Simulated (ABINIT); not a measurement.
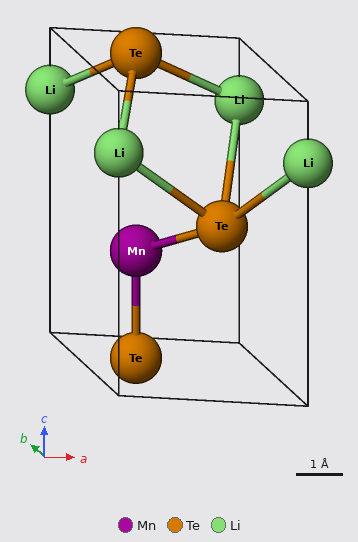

Figure 1. The structure as given in the input (ball-and-stick view of the cell of the calculation, seen at an oblique angle). An atom can appear more than once, as a periodic image. Near neighbours in the periodic cell (some may lie outside the picture): Mn has 4 Te at 2.54 to 2.71 Å; Te has 3 Li at 3.21 Å and 3 Mn at 2.71 Å; Te has 3 Li at 2.84 Å and 1 Mn at 2.54 Å; Li has 6 Te at 2.84 to 3.21 Å.

## Run report: LiMnTe2, hubbard response calculation (part 1 of 4)

- system: LiMnTe2 (4 atoms in the cell)
- method: Kohn-Sham DFT of a periodic cell, LDA, DFT+U, JTH PAW LDA v2.0, spin-polarised (ABINIT 10.8.3)

The structure derives from a Materials Project entry.

Input file
```
# Datasets
ndtset 3

# Pseudopotentials
pp_dirpath "./"
pseudos "Mn.LDA_PW-JTH.xml, Te.LDA_PW-JTH.xml, Li.LDA_PW-JTH.xml"

# Structure
structure "poscar:POSCAR"
natom 4

# Plane-wave basis
ecut 598.650497 eV
pawecutdg 44.0

# k points
kptopt 2
ngkpt 4 4 2
nshiftk 1
shiftk 0.0 0.0 0.0

# Exchange and correlation
ixc 7

# Bands and occupations
nband 20
occopt 3
tsmear 0.00183747

# Spin
nsppol 2
spinat
     0.0000000000     0.0000000000     4.0000000000
     0.0000000000     0.0000000000     0.0000000000
     0.0000000000     0.0000000000     0.0000000000
     0.0000000000     0.0000000000     0.0000000000
nsym 1

# DFT+U
usepawu 1
lpawu 2 -1 -1
upawu 2.0 0.0 0.0 eV
jpawu 0.0 0.0 0.0 eV
dmatpuopt 3

# SCF cycle
nstep 120
tolvrs 1.0e-9

# Output
prteig 0
prtebands 0
prtden 0
prtwf 0

# Linear response
irdwfk 1
macro_uj 1
pawujat 1
pawujv1 -0.1 eV
pawujv2 0.05 eV
pawujv3 0.1 eV
```

File POSCAR
```
LiMnTe2
1.0
    4.2406759371      0.0000000000      0.0000000000
   -2.1203379686      3.6725330908      0.0000000000
    0.0000000000      0.0000000000      7.2134930000
Mn Te Li
1 2 1
Direct
    0.3333333333      0.6666666667      0.3487700000  Mn
    0.6666666667      0.3333333333      0.5096570000  Te
    0.3333333333      0.6666666667      0.9973020000  Te
    0.0000000000      0.0000000000      0.7969710000  Li
```

File gs.abi
```
# Pseudopotentials
pp_dirpath "./"
pseudos "Mn.LDA_PW-JTH.xml, Te.LDA_PW-JTH.xml, Li.LDA_PW-JTH.xml"

# Structure
structure "poscar:POSCAR"
natom 4

# Plane-wave basis
ecut 598.650497 eV
pawecutdg 44.0

# k points
kptopt 2
ngkpt 4 4 2
nshiftk 1
shiftk 0.0 0.0 0.0

# Exchange and correlation
ixc 7

# Bands and occupations
nband 20
occopt 3
tsmear 0.00183747

# Spin
nsppol 2
spinat
     0.0000000000     0.0000000000     4.0000000000
     0.0000000000     0.0000000000     0.0000000000
     0.0000000000     0.0000000000     0.0000000000
     0.0000000000     0.0000000000     0.0000000000
nsym 1

# DFT+U
usepawu 1
lpawu 2 -1 -1
upawu 2.0 0.0 0.0 eV
jpawu 0.0 0.0 0.0 eV
dmatpuopt 3

# SCF cycle
nstep 120
tolvrs 1.0e-9

# Output
prteig 0
prtebands 0
prtden 0
```

Machine: 1 thread of Intel Xeon (Granite Rapids), 32 GiB of memory available, shared host.

Command:
```bash
abinit gs.abi > log 2>&1
ln -s gso_WFK runi_DS1_WFK
ln -s gso_WFK runi_DS2_WFK
ln -s gso_WFK runi_DS3_WFK
abinit run.abi > log 2>&1
lruj runo_DS1_LRUJ.nc runo_DS2_LRUJ.nc runo_DS3_LRUJ.nc > lruj.log 2>&1
```

Output
```
.Version 10.8.3 of ABINIT
 DATASET    1 : space group P1 (#  1); Bravais aP (primitive triclinic)
================================================================================
 Values of the parameters that define the memory need for DATASET  1.
     intxc =       0    ionmov =       0      iscf =      17    lmnmax =      18
     lnmax =       6     mgfft =      60  mpssoang =       3    mqgrid =    4071
     natom =       4  nloc_mem =       2    nspden =       2   nspinor =       1
    nsppol =       2      nsym =       1    n1xccc =       1    ntypat =       3
    occopt =       3   xclevel =       1
       mpw =        3748          nfft =       77760          nkpt =          20
 PAW method is used; the additional fine FFT grid is defined by:
   mgfftf=        90    nfftf =    207360
================================================================================
================================================================================

 DATASET    2 : space group P1 (#  1); Bravais aP (primitive triclinic)
================================================================================
 Values of the parameters that define the memory need for DATASET  2.
     intxc =       0    ionmov =       0      iscf =      17    lmnmax =      18
     lnmax =       6     mgfft =      60  mpssoang =       3    mqgrid =    4071
     natom =       4  nloc_mem =       2    nspden =       2   nspinor =       1
    nsppol =       2      nsym =       1    n1xccc =       1    ntypat =       3
    occopt =       3   xclevel =       1
       mpw =        3748          nfft =       77760          nkpt =          20
 PAW method is used; the additional fine FFT grid is defined by:
   mgfftf=        90    nfftf =    207360
================================================================================
================================================================================

 DATASET    3 : space group P1 (#  1); Bravais aP (primitive triclinic)
================================================================================
 Values of the parameters that define the memory need for DATASET  3.
     intxc =       0    ionmov =       0      iscf =      17    lmnmax =      18
     lnmax =       6     mgfft =      60  mpssoang =       3    mqgrid =    4071
     natom =       4  nloc_mem =       2    nspden =       2   nspinor =       1
    nsppol =       2      nsym =       1    n1xccc =       1    ntypat =       3
    occopt =       3   xclevel =       1
       mpw =        3748          nfft =       77760          nkpt =          20
 PAW method is used; the additional fine FFT grid is defined by:
   mgfftf=        90    nfftf =    207360
================================================================================
================================================================================

--------------------------------------------------------------------------------
------------- Echo of variables that govern the present computation ------------
--------------------------------------------------------------------------------
 -outvars: echo values of preprocessed input variables --------
            acell      1.0000000000E+00  1.0000000000E+00  1.0000000000E+00 Bohr
              amu      5.49380500E+01  1.27600000E+02  6.94100000E+00
         atvshift1      -0.00367   -0.00367   -0.00367   -0.00367   -0.00367
                        -0.00367   -0.00367   -0.00367   -0.00367   -0.00367
                         0.00000    0.00000    0.00000    0.00000    0.00000
                         0.00000    0.00000    0.00000    0.00000    0.00000
                         0.00000    0.00000    0.00000    0.00000    0.00000
                         0.00000    0.00000    0.00000    0.00000    0.00000
                         0.00000    0.00000    0.00000    0.00000    0.00000
                         0.00000    0.00000    0.00000    0.00000    0.00000
         atvshift2       0.00184    0.00184    0.00184    0.00184    0.00184
                         0.00184    0.00184    0.00184    0.00184    0.00184
                         0.00000    0.00000    0.00000    0.00000    0.00000
                         0.00000    0.00000    0.00000    0.00000    0.00000
                         0.00000    0.00000    0.00000    0.00000    0.00000
                         0.00000    0.00000    0.00000    0.00000    0.00000
                         0.00000    0.00000    0.00000    0.00000    0.00000
                         0.00000    0.00000    0.00000    0.00000    0.00000
         atvshift3       0.00367    0.00367    0.00367    0.00367    0.00367
                         0.00367    0.00367    0.00367    0.00367    0.00367
                         0.00000    0.00000    0.00000    0.00000    0.00000
                         0.00000    0.00000    0.00000    0.00000    0.00000
                         0.00000    0.00000    0.00000    0.00000    0.00000
                         0.00000    0.00000    0.00000    0.00000    0.00000
                         0.00000    0.00000    0.00000    0.00000    0.00000
                         0.00000    0.00000    0.00000    0.00000    0.00000
           diemix      4.50000000E-01
        dmatpuopt           3
             ecut      2.20000000E+01 Hartree
           irdwfk           1
              ixc           7
           jdtset        1    2    3
           kptopt           2
         kptrlatt        4    0    0      0    4    0      0    0    2
          kptrlen      2.72630524E+01
            lpawu           2      -1      -1
         macro_uj        1
            natom           4
            nband          20
        natvshift        5
           ndtset           3
            ngfft          36      36      60
          ngfftdg          48      48      90
             nkpt          20
           nspden           2
           nsppol           2
            nstep         120
             nsym           1
           ntypat           3
           occopt           3
        pawecutdg      4.40000000E+01 Hartree
           pawujv1    -3.6749322176E-03 Hartree
           pawujv2     1.8374661088E-03 Hartree
           pawujv3     3.6749322176E-03 Hartree
           prtden           0
        prtebands           0
           prteig           0
            prtwf           0
            rprim      8.0137161098E+00  0.0000000000E+00  0.0000000000E+00
                      -4.0068580550E+00  6.9400817299E+00  0.0000000000E+00
                       0.0000000000E+00  0.0000000000E+00  1.3631526181E+01
          spgroup           1
           spinat      0.0000000000E+00  0.0000000000E+00  4.0000000000E+00
                       0.0000000000E+00  0.0000000000E+00  0.0000000000E+00
                       0.0000000000E+00  0.0000000000E+00  0.0000000000E+00
                       0.0000000000E+00  0.0000000000E+00  0.0000000000E+00
           tolvrs      1.00000000E-09
           tsmear      1.83747000E-03 Hartree
            typat      1  2  2  3
            upawu      7.34986444E-02  0.00000000E+00  0.00000000E+00 Hartree
          usepawu           1
           useylm           1
           xangst     -2.4536685093E-10  2.4483553940E+00  2.5158499536E+00
                       2.1203379687E+00  1.2241776968E+00  3.6764072019E+00
                      -2.4536685093E-10  2.4483553940E+00  7.1940309959E+00
                       0.0000000000E+00  0.0000000000E+00  5.7489447297E+00
            xcart     -4.6367614864E-10  4.6267211535E+00  4.7542673862E+00
                       4.0068580553E+00  2.3133605764E+00  6.9474027389E+00
                      -4.6367614864E-10  4.6267211535E+00  1.3594748324E+01
                       0.0000000000E+00  0.0000000000E+00  1.0863931052E+01
             xred      3.3333333330E-01  6.6666666670E-01  3.4877000000E-01
                       6.6666666670E-01  3.3333333330E-01  5.0965700000E-01
                       3.3333333330E-01  6.6666666670E-01  9.9730200000E-01
                       0.0000000000E+00  0.0000000000E+00  7.9697100000E-01
            znucl       25.00000   52.00000    3.00000

================================================================================

 chkinp: Checking input parameters for consistency, jdtset=   1.

 chkinp: Checking input parameters for consistency, jdtset=   2.

 chkinp: Checking input parameters for consistency, jdtset=   3.

================================================================================
== DATASET  1 ==================================================================

--- !DatasetInfo
iteration_state: {dtset: 1, }
dimensions: {natom: 4, nkpt: 20, mband: 20, nsppol: 2, nspinor: 1, nspden: 2, mpw: 3748, }
cutoff_energies: {ecut:  22.0, pawecutdg:  44.0, }
electrons: {nelect:   3.00000000E+01, charge:   0.00000000E+00, occopt:   3.00000000E+00, tsmear:   1.83747000E-03, }
meta: {optdriver: 0, ionmov: 0, optcell: 0, iscf: 17, paral_kgb: 0, }
...

 Exchange-correlation functional for the present dataset will be:
  LDA: Perdew-Wang 92 LSD fit to Ceperley-Alder data - ixc=7
  J.P.Perdew and Y.Wang, PRB 45, 13244 (1992)

 Real(R)+Recip(G) space primitive vectors, cartesian coordinates (Bohr,Bohr^-1):
 R(1)=  8.0137161  0.0000000  0.0000000  G(1)=  0.1247861  0.0720453  0.0000000
 R(2)= -4.0068581  6.9400817  0.0000000  G(2)=  0.0000000  0.1440905  0.0000000
 R(3)=  0.0000000  0.0000000 13.6315262  G(3)=  0.0000000  0.0000000  0.0733594
 Unit cell volume ucvol=  7.5812884E+02 bohr^3
 Angles (23,13,12)=  9.00000000E+01  9.00000000E+01  1.20000000E+02 degrees

 Coarse grid specifications (used for wave-functions):

 getcut: wavevector=  0.0000  0.0000  0.0000  ngfft=  36  36  60
         ecut(hartree)=     22.000   => boxcut(ratio)=   2.08464

 Fine grid specifications (used for densities):

 getcut: wavevector=  0.0000  0.0000  0.0000  ngfft=  48  48  90
         ecut(hartree)=     44.000   => boxcut(ratio)=   2.00593

--- Pseudopotential description ------------------------------------------------
- pspini: atom type   1  psp file is ./Mn.LDA_PW-JTH.xml
 Pseudopotential format is: paw10
 basis_size (lnmax)=  6 (lmn_size= 18), orbitals=   0   0   1   1   2   2
 Spheres core radius: rc_sph= 2.11191681
 Shapefunction is SIN type: shapef(r)=[sin(pi*r/rshp)/(pi*r/rshp)]**2
 Radius for shape functions =  1.80270168
 Compensation charge density is not taken into account in XC energy/potential

- pspini: atom type   2  psp file is ./Te.LDA_PW-JTH.xml
 Pseudopotential format is: paw10
 basis_size (lnmax)=  4 (lmn_size=  8), orbitals=   0   0   1   1
 Spheres core radius: rc_sph= 2.31107438
 Shapefunction is SIN type: shapef(r)=[sin(pi*r/rshp)/(pi*r/rshp)]**2
 Radius for shape functions =  2.10488624
 Compensation charge density is not taken into account in XC energy/potential

- pspini: atom type   3  psp file is ./Li.LDA_PW-JTH.xml
 Pseudopotential format is: paw10
 basis_size (lnmax)=  5 (lmn_size=  9), orbitals=   0   0   0   1   1
 Spheres core radius: rc_sph= 1.60264751
 Shapefunction is BESSEL type: shapef(r,l)=aa(1,l)*jl(q(1,l)*r)+aa(2,l)*jl(q(2,l)*r)
 Radius for shape functions =  1.30023672
 Compensation charge density is not taken into account in XC energy/potential

   7.60207458E+03                                ecore*ucvol(ha*bohr**3)
--------------------------------------------------------------------------------

-inwffil : will read wavefunctions from disk file runi_DS1_WFK

 ******************************************
 DFT+U Method used: FLL
 ******************************************

================================================================================

--- !BeginCycle
iteration_state: {dtset: 1, }
solver: {iscf: 17, nstep: 120, nline: 4, wfoptalg: 10, }
tolerances: {tolvrs: 1.00E-09, }
...

     iter   Etot(hartree)      deltaE(h)  residm     nres2   difmagsph maxmagsph
 ETOT  1  -129.19941539309    -1.292E+02 5.871E-06 1.249E-02 4.050E+00 4.050E+00
 ETOT  2  -129.19939945771     1.594E-05 2.252E-06 6.922E-03 3.995E-03 4.051E+00
 ETOT  3  -129.19938687359     1.258E-05 2.095E-06 1.545E-04 1.437E-03 4.051E+00
 ETOT  4  -129.19938712594    -2.523E-07 3.135E-07 2.875E-05 1.908E-04 4.051E+00
 ETOT  5  -129.19938701944     1.065E-07 2.728E-07 3.757E-06 1.309E-04 4.051E+00
 ETOT  6  -129.19938704425    -2.482E-08 1.772E-07 1.395E-06 2.225E-05 4.051E+00
 ETOT  7  -129.19938704976    -5.511E-09 1.290E-07 8.723E-07 2.035E-05 4.051E+00
 ETOT  8  -129.19938705842    -8.657E-09 1.253E-07 4.009E-07 3.865E-05 4.051E+00
 ETOT  9  -129.19938706389    -5.468E-09 5.929E-08 2.159E-07 1.866E-05 4.051E+00
 ETOT 10  -129.19938706844    -4.548E-09 8.304E-08 8.108E-08 1.368E-05 4.051E+00
 ETOT 11  -129.19938707042    -1.983E-09 3.336E-08 2.767E-08 7.514E-06 4.051E+00
 ETOT 12  -129.19938707117    -7.544E-10 5.420E-08 5.988E-09 6.053E-06 4.051E+00
 ETOT 13  -129.19938707135    -1.728E-10 2.189E-08 4.437E-10 3.744E-06 4.051E+00

 At SCF step   13       nres2   =  4.44E-10 < tolvrs=  1.00E-09 =>converged.

 Cartesian components of stress tensor (hartree/bohr^3)
  sigma(1 1)=  1.04490063E-04  sigma(3 2)= -5.34654080E-12
  sigma(2 2)=  1.04490060E-04  sigma(3 1)=  1.77744414E-11
  sigma(3 3)=  3.23522840E-05  sigma(2 1)=  5.24990142E-12

--- !ResultsGS
iteration_state: {dtset: 1, }
comment   : Summary of ground state results
lattice_vectors:
- [  8.0137161,   0.0000000,   0.0000000, ]
- [ -4.0068581,   6.9400817,   0.0000000, ]
- [  0.0000000,   0.0000000,  13.6315262, ]
lattice_lengths: [   8.01372,    8.01372,   13.63153, ]
lattice_angles: [ 90.000,  90.000, 120.000, ] # degrees, (23, 13, 12)
lattice_volume:   7.5812884E+02
convergence: {deltae: -1.728E-10, res2:  4.437E-10, residm:  2.189E-08, diffor: null, }
etotal    :  -1.29199387E+02
entropy   :   0.00000000E+00
fermie    :  -1.64700589E-01
cartesian_stress_tensor: # hartree/bohr^3
- [  1.04490063E-04,   5.24990142E-12,   1.77744414E-11, ]
- [  5.24990142E-12,   1.04490060E-04,  -5.34654080E-12, ]
- [  1.77744414E-11,  -5.34654080E-12,   3.23522840E-05, ]
pressure_GPa:  -2.3667E+00
xred      :
- [  3.3333E-01,   6.6667E-01,   3.4877E-01, Mn]
- [  6.6667E-01,   3.3333E-01,   5.0966E-01, Te]
- [  3.3333E-01,   6.6667E-01,   9.9730E-01, Te]
- [  0.0000E+00,   0.0000E+00,   7.9697E-01, Li]
cartesian_forces: # hartree/bohr
- [  6.92540230E-09,   3.67813955E-09,   5.24111849E-03, ]
- [ -2.00209815E-09,  -1.23576636E-09,  -8.51048062E-04, ]
- [ -3.08516711E-09,  -1.23148861E-09,  -5.54721788E-03, ]
- [ -1.83813704E-09,  -1.21088458E-09,   1.15714746E-03, ]
force_length_stats: {min:   8.51048062E-04, max:   5.54721788E-03, mean:   3.19913297E-03, }
...

 Integrated electronic and magnetization densities in atomic spheres:
 ------------------------------------------------------------------------------------------------------------
 Radius=ratsph(iatom), smearing ratsm=  0.0000. Diff(up-dn)=approximate z local magnetic moment.
    Atom    Radius    up_density   dn_density  Total(up+dn)  Diff(up-dn)
    1 Mn   2.11192     8.552704     4.501816     13.054520     4.050888
    2 Te   2.31107     1.568452     1.623696      3.192148    -0.055245
    3 Te   2.31107     1.497891     1.651088      3.148980    -0.153197
    4 Li   1.60265     1.021471     1.019111      2.040583     0.002360
```

Timing: the ABINIT run behind this (4 atoms in its input) took 4.8 min of wall time on one thread of Intel Xeon 6975P-C (Granite Rapids). The machine was shared with other jobs, which can slow a run.
